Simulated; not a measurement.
# A sum rule for ZnSe

Stilleite (ZnSe), space group F4̄3m (No. 216), with a = 5.668 Å. The response was computed with PBEsol and spin–orbit coupling, for independent particles, on a mesh of 10 × 10 × 10 k-points with the bands interpolated in between, with Gaussian lines of 0.17 eV full width.

By the Kramers–Kronig relation, ε₂ at all energies fixes ε₁ at zero, which with the ions held still is ε∞.

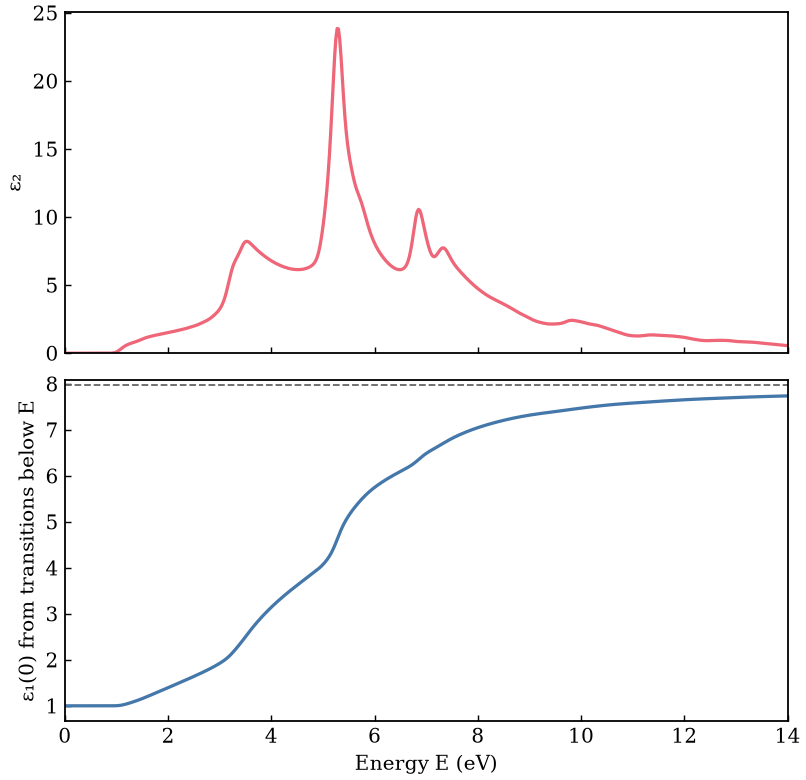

The lower curve adds up the transitions by ε₁(0) = 1 + (2/π) ∫ ε₂(E)/E dE, from zero to the energy on the axis. The dashed line marks where the run's own curve of ε₁ starts, 7.98. Half of what exceeds 1 is reached at 5.2 eV; transitions above 8 eV add 0.93. The integral ends at 7.74, so a small part comes from transitions beyond the plot. Weighted with E instead of 1/E, the same integral counts electrons: up to 14 eV it comes to 7.2 electrons for each ZnSe.

Without local fields ε∞ as a rule comes out larger than with them. The attraction between electron and hole is left out; it would move strength to lower energies. PBEsol as a rule gives too small a gap, and with it too large a dielectric constant.

The run (SCF, optical response and bands, PBEsol, spin-orbit, ZnSe, 2 atoms, k-mesh 7×7×7, cutoff 420 eV, dense mesh 10×10×10) took 62 s on 4 threads of Arm Neoverse V2, shared host.
